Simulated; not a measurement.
# The ZnS/CdS superlattice along [001]: levels across the interface, part 2 of 3

Wanted: how the levels line up in the ZnS/CdS superlattice along [001]. Spin–orbit coupling is left out of the bands throughout.

DFT, LDA, plane-wave PAW, scalar-relativistic; PAW set soft_1.

So far: Set-up; Relaxing the atoms.

### Step 3. Bands by layer

The main run: states along the in-plane path, weighed by the side they lie on, with the projected DOS and the planar potential.

input.yaml

```yaml
crystal:
  lattice:
    - [3.8212050455, 0.0, 0.0]
    - [0.0, 3.8212050455, 0.0]
    - [0.0, 0.0, 22.8421976383]
  atoms:
    - { symbol: Zn, position: [0.0, 0.0, -0.0015954513] }
    - { symbol: S, position: [0.5, 0.0, 0.0551119163] }
    - { symbol: Zn, position: [0.5, 0.5, 0.1117368133] }
    - { symbol: S, position: [0.0, 0.5, 0.1683899914] }
    - { symbol: Zn, position: [0.0, 0.0, 0.2249957742] }
    - { symbol: S, position: [0.5, 0.0, 0.2816081438] }
    - { symbol: Zn, position: [0.5, 0.5, 0.338209412] }
    - { symbol: S, position: [0.0, 0.5, 0.3943814315] }
    - { symbol: Cd, position: [0.0, 0.0, 0.4631097996] }
    - { symbol: S, position: [0.5, 0.0, 0.5313960619] }
    - { symbol: Cd, position: [0.5, 0.5, 0.5997543619] }
    - { symbol: S, position: [0.0, 0.5, 0.6681713758] }
    - { symbol: Cd, position: [0.0, 0.0, 0.7365447619] }
    - { symbol: S, position: [0.5, 0.0, 0.8049627186] }
    - { symbol: Cd, position: [0.5, 0.5, 0.8733141495] }
    - { symbol: S, position: [0.0, 0.5, 0.9421428521] }
kpoints:
  mp_grid: { grid: [6, 6, 1] }
scf:
  occupations: { method: fermi_dirac, width: 0.02 }
  n_extra_bands: 18
hamiltonian:
  xc: lda
  pseudopotentials: { kind: paw, paw: { folder: soft_1 }, xc_functional: pbe }
output:
  forces: true
  stress: true
  write_potential: true
  volumetric_format: []
  dos:
    projected: true
    de: 0.05
    e_range: [-30, 12]
    nscf_kmesh: { grid: [10, 10, 2] }
    method: { smearing: { sigma: 0.1, scheme: gaussian } }
  eigenstates:
    kpoints:
      - [0.5, 0.5, 0.0]
      - [0.46428571, 0.46428571, 0.0]
      - [0.42857143, 0.42857143, 0.0]
      - [0.39285714, 0.39285714, 0.0]
      - [0.35714286, 0.35714286, 0.0]
      - [0.32142857, 0.32142857, 0.0]
      # [... 26 more points ...]
      - [0.5, 0.4, 0.0]
      - [0.5, 0.45, 0.0]
    e_range: [-8.0, 6.0]
    unfold:
      supercell_matrix: [[1, 0, 0], [0, 1, 0], [0, 0, 1]]
      layers: { axis: 3, edges: [0.11307, 0.29076, 0.60346, 0.79076] }
```

Run with:

```bash
> dft run input.yaml --threads 4 --pin off --max-ram 11264MiB --backend cpu --events-out ev --progress --plain --runs-dir out
```

Numbers of over 12 decimals in the logs are rounded to 6 here.

What it wrote:

```text
[...]
Crystal: 16 atoms, lattice volume = 333.533 Å³
Basis set: ecut = 420 eV, 6517 PW (Γ)
Bands: 106, of which v1, the nominal top of the filled ones, is band 88 counted from 1 (87 counted from 0)
Symmetry: 4 space group operations
[...]
k-points: 16 of 36
[...]
SCF iter   1: F=—  HF=-52424.981043 eV  |F-HF|=—  |Δ(HF+E_count)|=         —  Δρ=2.91e-2  dr2=2.22e0  ethr=3.10e-3  ⟨swp⟩=6.8  Hψ=7245  notcnv=0  defer=38
[...]
SCF iter  11: F=-52424.269101 eV  HF=-52424.269101 eV  |F-HF|=8.29e-9  |Δ(HF+E_count)|=   3.73e-8  Δρ=2.91e-6  dr2=1.80e-8  ethr=5.68e-11  ⟨swp⟩=18.9  Hψ=14455  notcnv=0
SCF 1 converged in 11 iterations: F = -52424.269101 eV  dr2 = 1.80e-8
[...]
NSCF: frozen V_eff on 72 k-points
[...]
SCF converged after 11 iterations
Free energy (F): -52424.269101 eV
[...]
Internal energy: -52424.269101 eV  (E = F + TS)
E sigma→0 (E₀):  -52424.269101 eV
Fermi energy:    7.784692 eV
[...]
--- Forces (eV/Å), atoms counted from 1 ---
  atom   1  Zn    -0.00000000     0.00000000    -0.00102193
  atom   2  S     -0.00000000     0.00000000    -0.00358597
  atom   3  Zn     0.00000000     0.00000000     0.00150536
  atom   4  S     -0.00000000     0.00000000    -0.00532555
  atom   5  Zn    -0.00000000     0.00000000    -0.00073752
  atom   6  S     -0.00000000     0.00000000    -0.00712748
  atom   7  Zn     0.00000000     0.00000000     0.00037297
  atom   8  S     -0.00000000     0.00000000    -0.01841355
  atom   9  Cd    -0.00000000     0.00000000    -0.01484009
  atom  10  S      0.00000000     0.00000000     0.00811096
  atom  11  Cd     0.00000000     0.00000000     0.00687889
  atom  12  S     -0.00000000     0.00000000    -0.00411886
  atom  13  Cd     0.00000000     0.00000000     0.00492668
  atom  14  S     -0.00000000     0.00000000    -0.00393066
  atom  15  Cd     0.00000000     0.00000000     0.01765754
  atom  16  S      0.00000000     0.00000000     0.01964938
  max |Σ_I F_I| component: 1.82e-7 eV/Å
--- Stress (GPa, compression-positive) ---
        1.157023       0.000000       0.000000
        0.000000       1.173793       0.000000
        0.000000       0.000000      -0.047859
  P = ⅓ Tr σ = 0.7610 GPa (7.610 kbar)
--- Band table (eV; the first three rows and the last of 16) ---
  k-point 0: bands = [... 84 lower, 6.7675, 6.8815, 7.1573, 7.1576, 8.3966, 9.5636, 9.7555, 10.1776, ... 14 higher]
  k-point 1: bands = [... 84 lower, 6.6525, 6.7575, 6.7991, 7.0918, 9.3150, 9.8355, 10.2219, 10.5998, ... 14 higher]
  k-point 2: bands = [... 84 lower, 6.2606, 6.4921, 6.6781, 6.8831, 9.9988, 10.0265, 10.3899, 10.5112, ... 14 higher]
  k-point 15: bands = [... 84 lower, 4.6948, 4.6953, 4.7832, 4.8036, 10.1134, 10.1170, 10.9003, 10.9039, ... 14 higher]
```

It took 85 s on 4 threads of Intel Xeon Platinum 8488C (Sapphire Rapids), shared host; peak memory 2 GiB; 5.6 min of CPU time.

Reading the cycles: dr2 is the Hartree energy of the density residual (eV), the measure of convergence; HF is the Harris–Foulkes estimate of the energy, which meets the free energy F at convergence.

This step gave:

| Item | Value |
| --- | --- |
| pressure | 0.7610 GPa |
| gap on the k-mesh | 1.239 eV |
| zero of energy | valence-band maximum |
| share of occupied states in no projected shell | 0.0115 of the occupied states in the window |

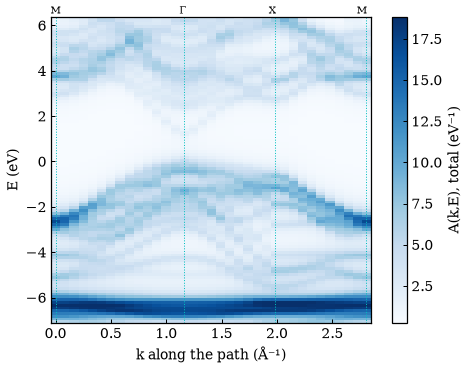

A(k,E), total over k along the path and E. Zero: valence-band maximum.

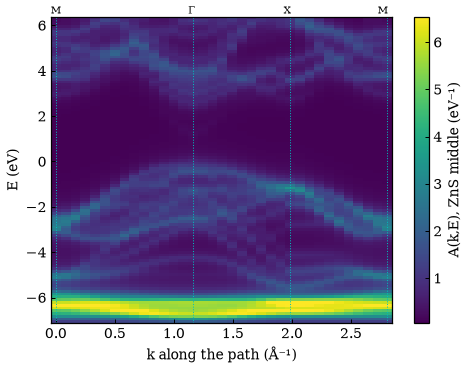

A(k,E), ZnS middle over k along the path and E. Zero: valence-band maximum.

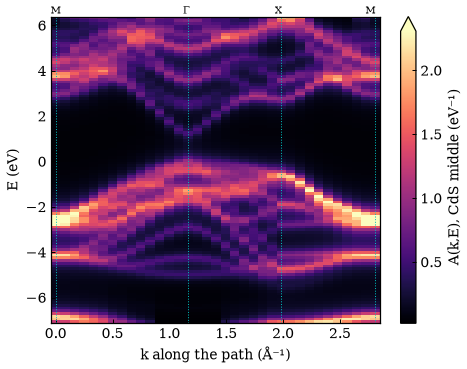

A(k,E), CdS middle over k along the path and E. Zero: valence-band maximum.

Peaks of A(k,E) at the labelled points: for each region the eleven nearest the zero at most, each over 6 % of that point's highest, less those above the energy where the solved bands run out; weight and spread sum the levels within three half widths or 0.3 eV, so near peaks share levels. Peaks of the spectral function, the first 40 of 87 rows:

```tsv
point	weight on	E (eV)	A (1/eV)	weight near the peak	rms spread of levels (eV)
M	total	-6.37	19.18	23	0.31
M	total	-5.07	7.689	4	0.029
M	total	-4.13	7.437	4	0.008
M	total	-2.65	16.99	16	0.201
M	total	2.97	3.948	2	0.002
M	total	3.79	10.28	8	0.259
M	total	4.45	6.495	4	0.089
M	total	5.19	4.351	4	0.243
M	total	5.65	4.058	4	0.243
M	ZnS middle	-6.35	6.677	7.371	0.281
M	ZnS middle	-5.07	2.828	1.563	0.023
M	ZnS middle	-2.93	3.032	3.151	0.228
M	ZnS middle	2.97	0.55	0.264	0.002
M	ZnS middle	3.79	1.677	1.127	0.203
M	ZnS middle	4.53	1.195	0.68	0.075
M	ZnS middle	5.19	1.053	1.077	0.244
M	ZnS middle	5.65	1.099	1.077	0.244
M	CdS middle	-6.87	2.251	1.445	0.041
M	CdS middle	-4.13	2.184	1.323	0.006
M	CdS middle	-2.61	3.386	2.701	0.14
M	CdS middle	2.97	0.882	0.465	0.002
M	CdS middle	3.79	2.035	1.764	0.278
M	CdS middle	4.39	1.361	1.439	0.317
M	CdS middle	5.17	0.603	0.431	0.238
M	CdS middle	5.65	0.399	0.431	0.238
Γ	total	-4.25	3.793	2	0.013
Γ	total	-2.87	4.605	4	0.192
Γ	total	-2.51	5.17	6	0.326
Γ	total	-2.09	5.614	6	0.311
Γ	total	-1.73	6.216	10	0.342
Γ	total	-1.31	9.353	8	0.22
Γ	total	-0.41	8.509	7	0.192
Γ	total	1.25	2.106	1	0
Γ	total	2.55	3.319	3	0.256
Γ	total	3.63	5.421	6	0.243
Γ	total	3.95	6.051	7	0.351
Γ	ZnS middle	-4.99	0.483	0.118	0
Γ	ZnS middle	-4.25	0.802	0.4	0.011
Γ	ZnS middle	-2.51	1.944	1.716	0.259
Γ	ZnS middle	-1.31	1.683	1.281	0.196
```

The DOS has structure finer than the step of the table below, so its rows give means over 1 eV, whole bins alone (the curve runs from -15.2 to 5.81 eV). Peaks (eV: height): total -8.0: 56.5, -7.6: 62.9, -6.6: 60.4, -6.2: 62.7; S 3p -6.6: 4.88, -4.9: 6.44, -1.9: 14.2, -1.5: 13.4; Zn 3d -6.6: 54.4, -6.2: 60.7; Cd 4d -8.0: 51.6, -7.6: 61.0; S 3s -12.3: 27.3.

* holds the states left over by the projection beside any projected weight of its own, shared among the starred shells. Table of DOS by E, zero at the valence-band maximum; means over each step; 7 of 9 lines; values in states/eV/cell:

```tsv
E (eV)	total	S 3p	Zn 3d	Cd 4d	S 3s	Cd 5s	Zn 4s
-14	0.0221	7.2e-5	6.1e-5	0	0.0138	3.5e-4	0.00766
-13	5.88	0.0385	0.110	0.148	4.41	0.453	0.700
-12	10.1	0.0269	0.311	0.596	8.56	0.331	0.223
-11	0	0	0	0	0	0	0
-10	0	0	0	0	0	0	0
-9	0	0	0	0	0	0	0
-8	33.0	1.63	0.180	30.8	0.0948	0.137	0.0438
-7	22.6	1.56	13.9	6.35	0.364	0.117	0.196
-6	24.5	0.783	22.9	0.237	0.251	0.0596	0.219
-5	7.06	4.25	0.688	0.142	0.241	0.652	0.994
-4	5.81	3.44	0.415	0.281	0.379	0.928	0.263
-3	8.95	7.17	0.441	0.296	0.263	0.247	0.163
-2	13.8	11.8	0.466	0.480	0.149	0.141	0.0998
-1	10.8	9.49	0.349	0.435	0.0608	0.0551	0.0318
0	1.53	1.37	0.0448	0.0766	0.00402	0.00389	0.00135
1	0.0165	0.00178	0	0	0.00506	0.00781	0.00154
2	0.329	0.0732	5.0e-4	0.00156	0.0723	0.142	0.0269
3	3.71	0.622	0.00446	0.00843	0.351	1.07	0.392
4	10.1	1.63	0.0168	0.0194	0.441	1.66	1.59
5	8.79	1.34	0.0119	0.0144	0.128	0.922	1.11
```

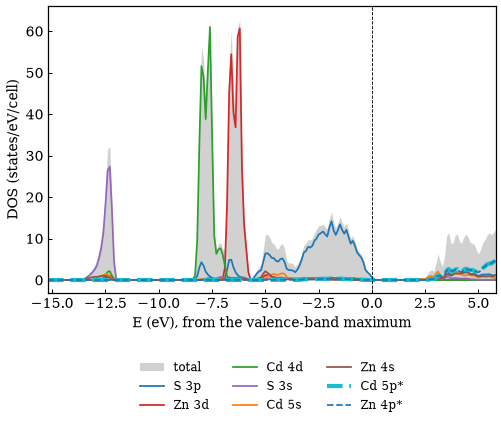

DOS against E.

This run's widths, added to any smearing of the DOS itself: Gaussian 0.35 eV, Lorentzian 0.2 eV plus 0.08 an eV of depth. Intensity against binding energy, zero at the valence-band maximum; values in % of the maximum within 13 eV:

```tsv
binding energy (eV)	21.2 eV	150 eV	1486.7 eV	5414.7 eV	9251.7 eV
0	8.84	1.70	1.87	1.72	1.88
2	54.5	9.23	9.19	8.92	10.4
4	22.1	7.42	7.82	9.90	14.7
6	43.5	71.7	41.7	25.1	23.5
8	88.1	14.1	87.4	87.9	87.9
10	5.22	2.05	5.81	6.73	7.97
12	-	3.94	11.0	23.7	37.8
14	-	1.07	2.80	5.76	9.13
```

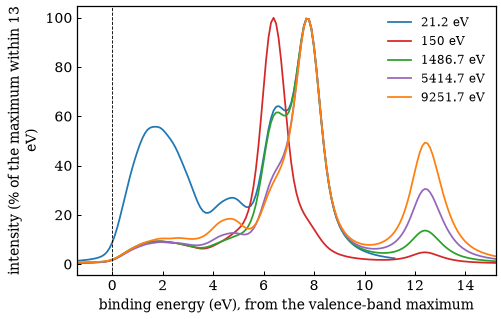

Intensity against binding energy.

Maxima picked by a test of local sharpness, so broad peaks and shoulders can be missing; peaks within 0.45 eV of a curve's cut are left out. Valence peaks, by row:

```tsv
photon energy (eV)	binding energy (eV)	height (% of the maximum within 13 eV)	main shell	its share (%)
21.2	7.719	100	Cd 4d	89.3
21.2	6.569	64.2	Zn 3d	58.81
21.2	4.769	26.98	S 3p	73.53
21.2	1.719	55.77	S 3p	92.91
150	12.37	4.812	S 3s	66.5
150	6.369	100	Zn 3d	97.86
1487	12.42	13.66	S 3s	73.29
1487	7.719	100	Cd 4d	93.71
1487	6.569	61.67	Zn 3d	67.32
5415	12.42	30.6	S 3s	83.78
5415	7.719	100	Cd 4d	95.44
5415	4.819	12.68	Cd 4d	27.01
9252	12.42	49.42	S 3s	85.3
9252	7.719	100	Cd 4d	94.39
9252	4.669	18.45	Cd 5s	33.06
```

The planar mean, electrostatic potential oscillates, so the rows of the table below give means over windows of 2 Å about each position, cut where the curve ends. Its first 14 maxima inside the range that stand out by 2 % of the span (Å: eV): 0.7: -2.69, 1.9: -2.68, 3.3: -2.69, 4.4: -2.69, 5.9: -2.69, 7.0: -2.70, 8.4: -2.70, 9.7: -0.993, 11.4: -0.974, 12.8: -0.963, 14.6: -0.960, 16.0: -0.947, 17.7: -0.980, 19.1: -0.948. Its first 14 minima: 1.3: -3.48, 2.6: -5.43, 3.9: -3.48, 5.1: -5.43, 6.4: -3.49, 7.7: -5.42, 9.0: -3.25, 10.6: -3.52, 12.1: -2.98, 13.7: -3.51, 15.3: -2.98, 16.8: -3.50, 18.4: -2.97, 20.0: -3.51.

From the valence-band maximum. Table of planar mean, electrostatic potential by z; means over each step:

```tsv
z (Å)	planar mean, electrostatic potential (eV)
0	-3.57
2	-3.79
4	-3.25
6	-3.59
8	-3.70
10	-2.45
12	-1.95
14	-2.22
16	-2.40
18	-2.15
20	-2.09
22	-3.16
```

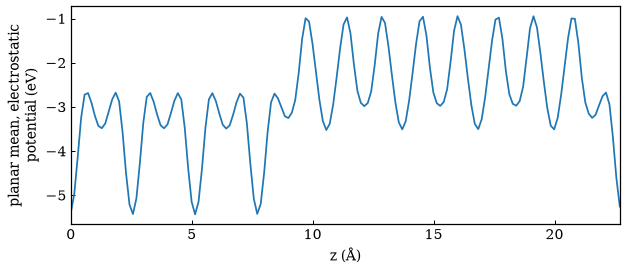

Planar mean, electrostatic potential, plotted against z.

The intensity has structure finer than the step of the table below, so its rows give means over 1 eV, whole bins alone (the curve runs from -15.2 to 1.41 eV). Peaks (eV: height): Zn L-alpha -6.4: 100.0; S K-beta -1.7: 99.9; S K-beta, E along x -1.7: 99.5; S K-beta, E along y -1.7: 99.5; S K-beta, E along z -1.8: 101.

Shapes are the site's partial DOS without matrix elements, which overweights lines from ligand s bands. Intensity against emission energy less the core level's binding energy, zero at the valence-band maximum; means over each step; values in % of the unpolarised maximum:

```tsv
emission energy less the core level's binding energy (eV)	Zn L-alpha	S K-beta	S K-beta, E along x	S K-beta, E along y	S K-beta, E along z	S L2,3
-14	0.926	0.623	0.617	0.617	0.636	15.2
-13	1.55	0.888	0.880	0.880	0.904	61.2
-12	2.03	1.09	1.07	1.07	1.12	70.4
-11	2.21	1.36	1.33	1.33	1.42	16.3
-10	3.28	2.12	2.05	2.05	2.26	5.70
-9	6.20	4.64	4.37	4.38	5.15	3.12
-8	16.4	11.2	10.7	10.7	12.3	3.50
-7	62.3	15.1	15.1	15.1	15.0	5.34
-6	76.6	18.1	18.0	18.0	18.3	4.28
-5	23.0	33.7	32.5	32.5	36.1	4.27
-4	9.40	41.2	40.6	40.6	42.3	5.56
-3	5.74	66.0	66.4	66.4	65.3	4.20
-2	4.38	96.2	95.5	95.5	97.4	2.75
-1	3.11	80.0	82.0	82.0	75.8	1.32
0	1.56	26.5	28.6	28.5	22.3	0.406
```

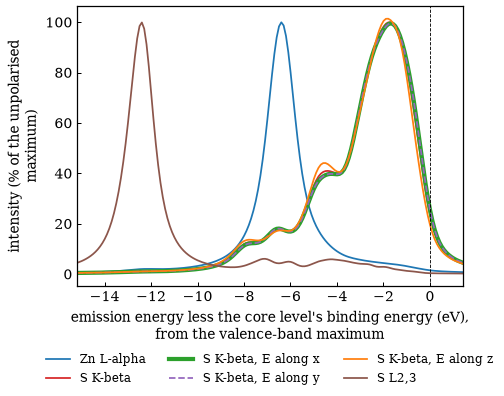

Intensity against emission energy less the core level's binding energy.

Window up to 5.8 eV. Shell moments, by row:

```tsv
element	shell	occupied states an atom	centre of occupied part (eV)	rms width of occupied part (eV)	centre up to the window's top (eV)	rms width up to the window's top (eV)
Zn	4s	0.7357	-7.351	3.852	-0.9296	6.436
Zn	3d	9.976	-6.276	1.081	-6.266	1.129
S	3s	1.848	-11.53	2.599	-10.54	4.516
S	3p	5.197	-2.861	1.926	-2.205	2.784
Cd	5s	0.7815	-6.456	3.758	-0.5591	5.779
Cd	5p*	0.2241	-2.747	1.931	3.912	2.527
Cd	4d	9.97	-7.575	1.327	-7.56	1.392
Zn	4p*	0.2065	-2.65	1.678	3.978	2.41
```

The broadened DOS, unweighted empty DOS by E, zero at the valence-band maximum; read off at these points:

```tsv
E (eV)	broadened DOS, unweighted empty DOS (states/eV/cell)
0.50	1.1e-4
1.00	0.0131
1.50	0.113
2.00	0.324
2.50	1.11
3.00	3.77
3.50	7.94
4.00	9.95
4.26	9.97
4.50	9.68
5.00	8.08
```

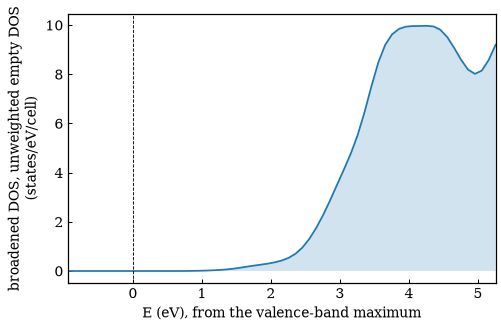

Broadened DOS, unweighted empty DOS, plotted against E.

Recipe: projected DOS times atomic cross section and asymmetry factor (unpolarised light, 54.7° from the beam), occupied states only, Fermi edge at 300 K, a Lorentzian width of 0.2 eV growing by 0.08 eV per eV of binding energy, and a resolution of 0.35 eV. Curves are cut 10 eV under the photon energy, above any shell that the free atom's threshold puts out of reach, or at the lower edge of the window: 11.2 eV at 21.2 eV, 15.2 eV at 150 eV, 15.2 eV at 1486.7 eV, 15.2 eV at 5414.7 eV and 15.2 eV at 9251.7 eV. A star in tables and legends marks shells that hold the states left over by the projection (1.1 % of the filled ones), a stand-in for orbitals that the files don't project on. Matrix elements of the solid and inelastic losses aren't modelled, nor non-dipole terms, which matter above 3 keV.

How the area divides among the shells (%):

```tsv
shell	21.2 eV	150 eV	1486.7 eV	5414.7 eV	9251.7 eV
Zn 4s	0.0	0.2	0.7	2.6	4.5
Zn 3d	15.8	78.7	25.3	10.4	6.5
S 3s	0.0	3.8	8.3	20.6	29.0
S 3p	45.6	11.4	6.1	4.8	4.1
Cd 5s	0.0	0.1	0.7	3.2	6.2
Cd 4d	38.3	5.8	58.9	58.1	49.2
```

Cross sections used, in Mb an electron:

```tsv
shell	21.2 eV	150 eV	1486.7 eV	5414.7 eV	9251.7 eV
Zn 4s	0.018	0.016	4.0e-4	2.8e-5	7.9e-6
Zn 3d	0.39	0.51	0.0011	8.0e-6	8.4e-7
S 3s	-	0.067	9.8e-4	4.3e-5	1.0e-5
S 3p	1.1	0.071	2.5e-4	3.5e-6	5.0e-7
Cd 5s	0.0084	0.012	3.6e-4	3.2e-5	1.0e-5
Cd 4d	0.96	0.037	0.0026	4.5e-5	6.4e-6
```

Regions along c: ZnS middle from 2.6 to 6.6 Å, CdS middle from 13.8 to 18.1 Å.

The largest force component on a free atom is 0.020 eV/Å, so the atoms are at rest for these settings too.

(Continued in part 3 of 3.)

[Logs are printed without paths, hosts, clocks, repeated set-up lines and the standing remarks that a program may print on its own settings, such as how far it seeks lower states.]

[Hosts, paths, dates, database ids (printed as entryN), source tags and the programs' standing remarks are cut or masked in the printed files.]

[Maps of the electrostatic potential energy from the program leave out the sawtooth potential of an applied field or a dipole correction, so their vacuum need not be flat; work functions include it.]
